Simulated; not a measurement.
# C6H12O: a spread of methods and bases

How do the results and run time of C6H12O respond when the settings are drawn wide?

Program: an electronic-structure code, Gaussian basis. Level of theory: the settings change from run to run. These are calculated values, not measurements.

## (1) The molecule

The structure was relaxed beforehand with PBE0-D4 in a triple-zeta def2 set.

19 atoms, charge 0, spin multiplicity 1.

Atoms are counted from 1 here; the program's logs count them from 0.

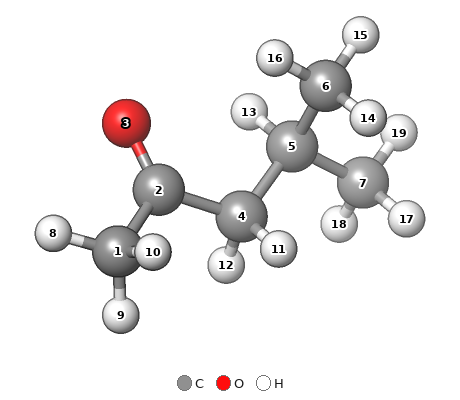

The geometry (carbon grey, oxygen red, hydrogen white); atoms are numbered from 1 in the order of the file.

## (2) B97M-V/def2-SVP

Options: atoms shaken by 0.03 Å, the search for lower states set to off.

in.yaml reads:

```yaml
crystal:
  periodic: [false, false, false]
  atoms:
    - {symbol: C, position_ang: [-1.197912, -2.661460, -0.376254]}
    - {symbol: C, position_ang: [-0.831789, -1.215785, -0.727628]}
    - {symbol: O, position_ang: [-1.595578, -0.539816, -1.500278]}
    - {symbol: C, position_ang: [0.288236, -0.568063, -0.122751]}
    - {symbol: C, position_ang: [0.457425, 0.968732, -0.189968]}
    - {symbol: C, position_ang: [-0.669458, 1.603922, 0.654161]}
    - {symbol: C, position_ang: [1.818344, 1.448093, 0.204141]}
    - {symbol: H, position_ang: [-1.947707, -3.018879, -1.069765]}
    - {symbol: H, position_ang: [-0.264555, -3.247745, -0.382259]}
    - {symbol: H, position_ang: [-1.540134, -2.608057, 0.611611]}
    - {symbol: H, position_ang: [0.366725, -0.905584, 0.952275]}
    - {symbol: H, position_ang: [1.178262, -1.050478, -0.577327]}
    - {symbol: H, position_ang: [0.230669, 1.267983, -1.228326]}
    - {symbol: H, position_ang: [-0.503635, 1.430050, 1.733413]}
    - {symbol: H, position_ang: [-0.591498, 2.706548, 0.575951]}
    - {symbol: H, position_ang: [-1.674235, 1.292202, 0.335269]}
    - {symbol: H, position_ang: [2.018782, 1.206208, 1.297235]}
    - {symbol: H, position_ang: [2.535406, 1.046351, -0.390684]}
    - {symbol: H, position_ang: [1.845483, 2.543569, 0.101923]}
basis:
  gaussian: {orbitals: def2-SVP}
hamiltonian: {xc: {name: B97M-V}}
scf: {lower_state_search: off}
```

On the command line:

```
dft run in.yaml --threads 2 --pin off --events-out ev --progress --plain --max-ram 32768MiB --backend cpu
```

Standard output:

```text
Functional definition: B97M-V
  name "B97M-V"
  cite "Mardirossian & Head-Gordon, J. Chem. Phys. 142, 074111 (2015) doi:10.1063/1.4907719"
  cite "Becke, J. Chem. Phys. 107, 8554 (1997) doi:10.1063/1.475007"
  cite "Vydrov & Van Voorhis, J. Chem. Phys. 133, 244103 (2010) doi:10.1063/1.3521275"
  # Of w^i u^j: cxij and so on, Table III.
  parameter cx00 = 1.000
  parameter cx01 = 1.308
  parameter cx02 = 1.901
  parameter cx10 = 0.416
  parameter cx11 = 3.070
  parameter css00 = 1.000
  parameter css02 = -1.855
  parameter css10 = -5.668
  parameter css32 = -20.497
  parameter css42 = -20.364
  parameter cos00 = 1.000
  parameter cos01 = 1.573
  parameter cos03 = -6.298
  parameter cos10 = 2.535
  parameter cos32 = -6.427
  parameter b = 6.0
  parameter c = 0.01
  gx(w, u) = cx00 + cx01*u + cx02*u^2 + (cx10 + cx11*u)*w
  gss(w, u) = css00 + css02*u^2 + css10*w + (css32*w^3 + css42*w^4)*u^2
  gos(w, u) = cos00 + cos01*u + cos03*u^3 + cos10*w + cos32*w^3*u^2
  exchange = spin_sum(e_x_unif_s*gx(b97_w, b97_u_x))
  correlation = spin_sum(e_c_pw_mod_same_spin*gss(b97_w, b97_u_same))
      + integral(e_c_pw_mod_opposite_spin*gos(b97_w_opposite, b97_u_opposite)) + vv10(b, c)
these checks for a lower state are left out or cut short: stability, starts, cluster_reference, orbital_swaps, neighbouring_geometries, increment
1787 factors; their error is unknown
mean field evaluation 1: about -8444.8961 eV, gradient 7.3e1 eV
mean field evaluation 2: about -8431.4610 eV, gradient 1.0e2 eV
mean field evaluation 4: about -8457.7414 eV, gradient 5.1e0 eV
mean field evaluation 8: about -8457.7241 eV, gradient 4.1e-1 eV
mean field evaluation 16: about -8457.7245 eV, gradient 4.8e-5 eV
mean field -8457.72452883 eV, -310.8156435830 hartree, gradient 9.1e-6 eV, S^2 0.000000; 0 other end points of the search recorded, 0 dependent functions left out
reference -8457.72458788 eV, -310.8156457530 hartree; 28, 28 occupied and 130, 130 virtual orbitals, 1787 factors
Total energy: -8457.72458788 eV, -310.8156457530 hartree
Checks for a lower state left out: stability, starts, cluster_reference, orbital_swaps, neighbouring_geometries, increment
```

Run time: 4.8 s. Hardware: 2 threads of AMD EPYC 7R13, shared host; peak memory 0.9 GiB.

## (3) wPBEh/def2-TZVPP

in.yaml reads:

```yaml
crystal:
  periodic: [false, false, false]
  atoms:
    - {symbol: C, position_ang: [-1.158481, -2.595442, -0.374365]}
    - {symbol: C, position_ang: [-0.868796, -1.165362, -0.744840]}
    - {symbol: O, position_ang: [-1.551693, -0.566100, -1.538522]}
    - {symbol: C, position_ang: [0.332606, -0.537375, -0.076198]}
    - {symbol: C, position_ang: [0.408114, 0.977980, -0.176208]}
    - {symbol: C, position_ang: [-0.679503, 1.636647, 0.660217]}
    - {symbol: C, position_ang: [1.787357, 1.471874, 0.233427]}
    - {symbol: H, position_ang: [-1.884790, -3.023530, -1.063041]}
    - {symbol: H, position_ang: [-0.244041, -3.193920, -0.364083]}
    - {symbol: H, position_ang: [-1.567584, -2.622654, 0.640682]}
    - {symbol: H, position_ang: [0.370611, -0.864767, 0.970771]}
    - {symbol: H, position_ang: [1.211500, -0.997163, -0.550159]}
    - {symbol: H, position_ang: [0.234859, 1.242087, -1.224686]}
    - {symbol: H, position_ang: [-0.555285, 1.389750, 1.720218]}
    - {symbol: H, position_ang: [-0.636791, 2.724609, 0.568280]}
    - {symbol: H, position_ang: [-1.673058, 1.313902, 0.344983]}
    - {symbol: H, position_ang: [2.005435, 1.209520, 1.273938]}
    - {symbol: H, position_ang: [2.572089, 1.036459, -0.391167]}
    - {symbol: H, position_ang: [1.855552, 2.559084, 0.147255]}
basis:
  gaussian: {orbitals: def2-TZVPP}
hamiltonian: {xc: {name: wPBEh}}
output: {forces: true}
```

On the command line:

```
dft run in.yaml --threads 2 --pin off --events-out ev --progress --plain --max-ram 32768MiB --backend cuda --devices 0, --max-vram 18GiB
```

Standard output:

```text
Functional definition: wPBEh
  name "wPBEh"
  cite "Heyd, Scuseria & Ernzerhof, J. Chem. Phys. 118, 8207 (2003) doi:10.1063/1.1564060"
  cite "Krukau, Vydrov, Izmaylov & Scuseria, J. Chem. Phys. 125, 224106 (2006) doi:10.1063/1.2404663"
  cite "Heyd & Scuseria, J. Chem. Phys. 120, 7274 (2004) doi:10.1063/1.1668634"
  cite "Ernzerhof & Perdew, J. Chem. Phys. 109, 3313 (1998) doi:10.1063/1.476928"
  cite "Perdew, Burke & Ernzerhof, Phys. Rev. Lett. 77, 3865 (1996) doi:10.1103/PhysRevLett.77.3865"
  parent pbe
  parameter a = 0.25
  parameter omega = 0.11/bohr
  exchange = wpbe_x - a*pbe_x_sr(omega) + a*exact_x_sr(omega)
  correlation = pbe_c
1939 factors; their error is unknown
144 factors; integrals over basis functions are off by at most 2.8e-7 eV
mean field evaluation 1: about -8442.8495 eV, gradient 8.5e1 eV
mean field evaluation 2: about -8431.7360 eV, gradient 1.1e2 eV
mean field evaluation 4: about -8459.0585 eV, gradient 9.4e0 eV
mean field evaluation 8: about -8459.2129 eV, gradient 7.6e-1 eV
mean field evaluation 16: about -8459.2137 eV, gradient 1.2e-4 eV
mean field -8459.21365220 eV, -310.8703678573 hartree, gradient 2.1e-5 eV, S^2 0.000000; 0 other end points of the search recorded, 0 dependent functions left out
the calculation of the forces begins
reference -8459.21370328 eV, -310.8703697346 hartree; 28, 28 occupied and 357, 357 virtual orbitals, 1939 factors
Total energy: -8459.21370328 eV, -310.8703697346 hartree
Atom 0 at    -1.158481    -2.595442    -0.374365 Å, force    -0.010520    -0.037812     0.002633 eV/Å
Atom 1 at    -0.868796    -1.165362    -0.744840 Å, force    -0.003723    -0.014562    -0.002408 eV/Å
Atom 2 at    -1.551693    -0.566100    -1.538522 Å, force    -0.008654    -0.002114    -0.009671 eV/Å
Atom 3 at     0.332606    -0.537375    -0.076198 Å, force     0.022081    -0.022740     0.009532 eV/Å
Atom 4 at     0.408114     0.977980    -0.176208 Å, force     0.001698     0.014473    -0.029799 eV/Å
Atom 5 at    -0.679503     1.636647     0.660217 Å, force    -0.026859     0.026600     0.019829 eV/Å
Atom 6 at     1.787357     1.471874     0.233427 Å, force     0.038435     0.019001     0.006236 eV/Å
Atom 7 at    -1.884790    -3.023530    -1.063041 Å, force     0.020998     0.009282     0.022732 eV/Å
Atom 8 at    -0.244041    -3.193920    -0.364083 Å, force    -0.030262     0.012829     0.001429 eV/Å
Atom 9 at    -1.567584    -2.622654     0.640682 Å, force     0.012268    -0.005785    -0.028973 eV/Å
Atom 10 at     0.370611    -0.864767     0.970771 Å, force     0.001571     0.007627    -0.025575 eV/Å
Atom 11 at     1.211500    -0.997163    -0.550159 Å, force    -0.020475     0.008149     0.014280 eV/Å
Atom 12 at     0.234859     1.242087    -1.224686 Å, force     0.005192    -0.006878     0.032701 eV/Å
Atom 13 at    -0.555285     1.389750     1.720218 Å, force    -0.005043     0.009915    -0.026213 eV/Å
Atom 14 at    -0.636791     2.724609     0.568280 Å, force    -0.004543    -0.027010     0.005447 eV/Å
Atom 15 at    -1.673058     1.313902     0.344983 Å, force     0.024124     0.013862     0.012048 eV/Å
Atom 16 at     2.005435     1.209520     1.273938 Å, force    -0.002384     0.009367    -0.027466 eV/Å
Atom 17 at     2.572089     1.036459    -0.391167 Å, force    -0.016613     0.014194     0.019221 eV/Å
Atom 18 at     1.855552     2.559084     0.147255 Å, force     0.002710    -0.028399     0.004016 eV/Å
Dipole moment:     0.326868    -0.266973     0.353473 e Å
```

Wall time 12 s (1 × H100 (card shared with other runs) with 2 threads of AMD EPYC 7R13, shared host); peak host memory 1.1 GiB.

Largest force 0.043 eV/Å, dipole 2.64 D.

## (4) wPBEh/STO-3G

in.yaml, as its differences from that of step 3:

```diff
@@ -23,3 +23,3 @@
 basis:
-  gaussian: {orbitals: def2-TZVPP}
+  gaussian: {orbitals: STO-3G}
 hamiltonian: {xc: {name: wPBEh}}
```

On the command line:

```
dft run in.yaml --threads 2 --pin off --events-out ev --progress --plain --max-ram 32768MiB --backend cpu
```

Standard output:

```text
Functional definition: wPBEh
  name "wPBEh"
  cite "Heyd, Scuseria & Ernzerhof, J. Chem. Phys. 118, 8207 (2003) doi:10.1063/1.1564060"
  cite "Krukau, Vydrov, Izmaylov & Scuseria, J. Chem. Phys. 125, 224106 (2006) doi:10.1063/1.2404663"
  cite "Heyd & Scuseria, J. Chem. Phys. 120, 7274 (2004) doi:10.1063/1.1668634"
  cite "Ernzerhof & Perdew, J. Chem. Phys. 109, 3313 (1998) doi:10.1063/1.476928"
  cite "Perdew, Burke & Ernzerhof, Phys. Rev. Lett. 77, 3865 (1996) doi:10.1103/PhysRevLett.77.3865"
  parent pbe
  parameter a = 0.25
  parameter omega = 0.11/bohr
  exchange = wpbe_x - a*pbe_x_sr(omega) + a*exact_x_sr(omega)
  correlation = pbe_c
674 factors; integrals over basis functions are off by at most 5.6e-5 eV
112 factors; integrals over basis functions are off by at most 1.9e-7 eV
mean field evaluation 1: about -8349.6300 eV, gradient 2.6e1 eV
mean field evaluation 2: about -8343.1745 eV, gradient 5.8e1 eV
mean field evaluation 4: about -8351.6293 eV, gradient 1.2e0 eV
mean field evaluation 8: about -8351.5899 eV, gradient 3.2e-2 eV
mean field -8351.58994549 eV, -306.9152695857 hartree, gradient 4.2e-5 eV, S^2 0.000000; 0 other end points of the search recorded, 0 dependent functions left out
the calculation of the forces begins
reference -8351.58997508 eV, -306.9152706730 hartree; 28, 28 occupied and 19, 19 virtual orbitals, 674 factors
Total energy: -8351.58997508 eV, -306.9152706730 hartree
Atom 0 at    -1.158481    -2.595442    -0.374365 Å, force     0.042563    -1.232074     0.745790 eV/Å
Atom 1 at    -0.868796    -1.165362    -0.744840 Å, force     1.148640    -0.891347     1.389365 eV/Å
Atom 2 at    -1.551693    -0.566100    -1.538522 Å, force    -2.519811     2.242968    -2.936280 eV/Å
Atom 3 at     0.332606    -0.537375    -0.076198 Å, force     1.305354    -0.829309     0.911502 eV/Å
Atom 4 at     0.408114     0.977980    -0.176208 Å, force    -0.148147     0.160052    -0.561773 eV/Å
Atom 5 at    -0.679503     1.636647     0.660217 Å, force    -0.470826     0.416516     0.590231 eV/Å
Atom 6 at     1.787357     1.471874     0.233427 Å, force     0.799732     0.309671     0.307767 eV/Å
Atom 7 at    -1.884790    -3.023530    -1.063041 Å, force    -0.189563    -0.197693    -0.175921 eV/Å
Atom 8 at    -0.244041    -3.193920    -0.364083 Å, force     0.146271    -0.170240    -0.102776 eV/Å
Atom 9 at    -1.567584    -2.622654     0.640682 Å, force    -0.153839    -0.093538     0.182705 eV/Å
Atom 10 at     0.370611    -0.864767     0.970771 Å, force    -0.035004     0.048939     0.198525 eV/Å
Atom 11 at     1.211500    -0.997163    -0.550159 Å, force     0.256192     0.060386    -0.088146 eV/Å
Atom 12 at     0.234859     1.242087    -1.224686 Å, force    -0.048962     0.116133    -0.352052 eV/Å
Atom 13 at    -0.555285     1.389750     1.720218 Å, force    -0.003853    -0.060343     0.104273 eV/Å
Atom 14 at    -0.636791     2.724609     0.568280 Å, force     0.036006     0.205262    -0.057597 eV/Å
Atom 15 at    -1.673058     1.313902     0.344983 Å, force    -0.206620    -0.131811    -0.102256 eV/Å
Atom 16 at     2.005435     1.209520     1.273938 Å, force    -0.014387    -0.061393     0.131576 eV/Å
Atom 17 at     2.572089     1.036459    -0.391167 Å, force     0.082655    -0.108790    -0.143045 eV/Å
Atom 18 at     1.855552     2.559084     0.147255 Å, force    -0.026402     0.216611    -0.041887 eV/Å
Dipole moment:     0.207850    -0.168933     0.229431 e Å
```

It took 2.7 s on 2 threads of AMD EPYC 7R13, shared host; peak memory 0.9 GiB.

Largest force 4.472 eV/Å, dipole 1.69 D.

## (5) PBE0/ANO-RCC-VTZP

Set apart from the defaults: unrestricted orbitals, atoms shaken by 0.15 Å, D4 dispersion.

in.yaml reads:

```yaml
crystal:
  periodic: [false, false, false]
  atoms:
    - {symbol: C, position_ang: [-1.186545, -2.511392, -0.452853]}
    - {symbol: C, position_ang: [-0.948318, -1.054894, -0.708022]}
    - {symbol: O, position_ang: [-1.472985, -0.575805, -1.599193]}
    - {symbol: C, position_ang: [0.155389, -0.547374, 0.019794]}
    - {symbol: C, position_ang: [0.419780, 0.988051, -0.228779]}
    - {symbol: C, position_ang: [-0.807483, 2.110054, 0.739104]}
    - {symbol: C, position_ang: [1.828229, 1.487225, 0.307883]}
    - {symbol: H, position_ang: [-1.714344, -2.942305, -0.976445]}
    - {symbol: H, position_ang: [-0.240115, -3.286493, -0.226848]}
    - {symbol: H, position_ang: [-1.391862, -2.520036, 0.494775]}
    - {symbol: H, position_ang: [0.202381, -0.731176, 1.020141]}
    - {symbol: H, position_ang: [1.271274, -1.093388, -0.520338]}
    - {symbol: H, position_ang: [0.323102, 1.539069, -0.942426]}
    - {symbol: H, position_ang: [-0.649500, 1.408385, 1.687583]}
    - {symbol: H, position_ang: [-0.554299, 2.567575, 0.670684]}
    - {symbol: H, position_ang: [-1.575527, 1.388844, 0.284091]}
    - {symbol: H, position_ang: [2.081446, 1.154940, 1.527151]}
    - {symbol: H, position_ang: [2.681439, 0.772161, -0.338454]}
    - {symbol: H, position_ang: [1.874074, 2.490060, 0.155453]}
basis:
  gaussian: {orbitals: ANO-RCC-VTZP}
magnetization: {spin_polarized: true, initial_magnetization: 0}
hamiltonian: {xc: {name: PBE0}, dispersion: d4}
```

On the command line:

```
dft run in.yaml --threads 2 --pin off --events-out ev --progress --plain --max-ram 32768MiB --backend cuda --devices 0, --max-vram 18GiB
```

Standard output:

```text
Functional definition: PBE0
  name "PBE0"
  cite "Adamo & Barone, J. Chem. Phys. 110, 6158 (1999) doi:10.1063/1.478522"
  cite "Perdew, Burke & Ernzerhof, Phys. Rev. Lett. 77, 3865 (1996) doi:10.1103/PhysRevLett.77.3865"
  parent pbe
  parameter a = 0.25
  parameter kappa = 0.804
  parameter beta = 0.06672455060314922
  exchange = (1 - a)*pbe_x(kappa = kappa, mu = beta*pi^2/3) + a*exact_x
  correlation = pbe_c(beta = beta)
2258 factors; their error is unknown
mean field evaluation 1: about -8410.2389 eV, gradient 7.4e1 eV
mean field evaluation 2: about -8389.5492 eV, gradient 8.8e1 eV
mean field evaluation 4: about -8433.0427 eV, gradient 1.1e1 eV
mean field evaluation 8: about -8433.5180 eV, gradient 3.9e-1 eV
mean field evaluation 16: about -8433.4789 eV, gradient 4.2e-4 eV
mean field -8433.47886288 eV, -309.9246317935 hartree, gradient 2.3e-5 eV, S^2 0.000000; 0 other end points of the search recorded, 0 dependent functions left out
reference -8433.47893478 eV, -309.9246344357 hartree; 28, 28 occupied and 350, 350 virtual orbitals, 2258 factors
Total energy: -8433.82055873 eV, -309.9371888844 hartree
Relativity: scalar
```

Wall time 11 s (1 × H100 (card shared with other runs) with 2 threads of AMD EPYC 7R13, shared host); peak host memory 1.1 GiB.

⟨S²⟩ 0.000.

## (6) CAM-B3LYP/def2-SVPD

This run has unrestricted orbitals, coordinates scaled by 1.25, a grid of angular degree 23, D3(BJ) dispersion.

in.yaml reads:

```yaml
crystal:
  periodic: [false, false, false]
  atoms:
    - {symbol: C, position_ang: [-1.448101, -3.244303, -0.467956]}
    - {symbol: C, position_ang: [-1.085995, -1.456703, -0.931050]}
    - {symbol: O, position_ang: [-1.939617, -0.707624, -1.923153]}
    - {symbol: C, position_ang: [0.415758, -0.671718, -0.095247]}
    - {symbol: C, position_ang: [0.510142, 1.222475, -0.220260]}
    - {symbol: C, position_ang: [-0.849378, 2.045809, 0.825271]}
    - {symbol: C, position_ang: [2.234196, 1.839843, 0.291784]}
    - {symbol: H, position_ang: [-2.355987, -3.779412, -1.328801]}
    - {symbol: H, position_ang: [-0.305052, -3.992400, -0.455104]}
    - {symbol: H, position_ang: [-1.959480, -3.278318, 0.800852]}
    - {symbol: H, position_ang: [0.463263, -1.080959, 1.213463]}
    - {symbol: H, position_ang: [1.514375, -1.246454, -0.687699]}
    - {symbol: H, position_ang: [0.293574, 1.552609, -1.530858]}
    - {symbol: H, position_ang: [-0.694107, 1.737188, 2.150272]}
    - {symbol: H, position_ang: [-0.795989, 3.405761, 0.710350]}
    - {symbol: H, position_ang: [-2.091323, 1.642377, 0.431228]}
    - {symbol: H, position_ang: [2.506794, 1.511900, 1.592423]}
    - {symbol: H, position_ang: [3.215112, 1.295574, -0.488959]}
    - {symbol: H, position_ang: [2.319440, 3.198856, 0.184068]}
basis:
  gaussian: {orbitals: def2-SVPD, final_grid: {core_spheres: 8, valence_spheres: 7, degree: 23}}
magnetization: {spin_polarized: true, initial_magnetization: 0}
hamiltonian: {xc: {name: CAM-B3LYP}, dispersion: d3bj}
```

On the command line:

```
dft run in.yaml --threads 2 --pin off --events-out ev --progress --plain --max-ram 32768MiB --backend cpu
```

Standard output:

```text
Functional definition: CAM-B3LYP
  name "CAM-B3LYP"
  cite "Yanai, Tew & Handy, Chem. Phys. Lett. 393, 51 (2004) doi:10.1016/j.cplett.2004.06.011"
  cite "Iikura, Tsuneda, Yanai & Hirao, J. Chem. Phys. 115, 3540 (2001) doi:10.1063/1.1383587"
  cite "Becke, Phys. Rev. A 38, 3098 (1988) doi:10.1103/PhysRevA.38.3098"
  cite "Lee, Yang & Parr, Phys. Rev. B 37, 785 (1988) doi:10.1103/PhysRevB.37.785"
  cite "Vosko, Wilk & Nusair, Can. J. Phys. 58, 1200 (1980) doi:10.1139/p80-159"
  parameter alpha = 0.19
  parameter beta = 0.46
  parameter omega = 0.33/bohr
  parameter ac = 0.81
  # Exact exchange under (alpha + beta erf(omega r))/r, Becke's under what is left of 1/r.
  exchange = (1 - alpha - beta)*b88_x + beta*b88_x_sr(omega) + alpha*exact_x + beta*exact_x_lr(omega)
  correlation = (1 - ac)*vwn5_c + ac*lyp_c
1967 factors; their error is unknown
846 factors; integrals over basis functions are off by at most 2.9e-5 eV
mean field evaluation 1: about -8428.6900 eV, gradient 4.3e1 eV
mean field evaluation 2: about -8383.8760 eV, gradient 1.1e2 eV
mean field evaluation 4: about -8436.9842 eV, gradient 6.2e0 eV
mean field evaluation 8: about -8437.1752 eV, gradient 2.9e-1 eV
mean field evaluation 16: about -8437.0549 eV, gradient 4.2e-3 eV
mean field -8437.05491799 eV, -310.0560493951 hartree, gradient 2.4e-5 eV, S^2 0.000000; 1 other end points of the search recorded, 0 dependent functions left out
reference -8437.05506193 eV, -310.0560546846 hartree; 28, 28 occupied and 211, 211 virtual orbitals, 1967 factors
Total energy: -8437.36833593 eV, -310.0675672917 hartree
```

Wall time 31 s (2 threads of AMD EPYC 7R13, shared host); peak memory 1.8 GiB.

⟨S²⟩ 0.000.

[end of part 1 of 2]
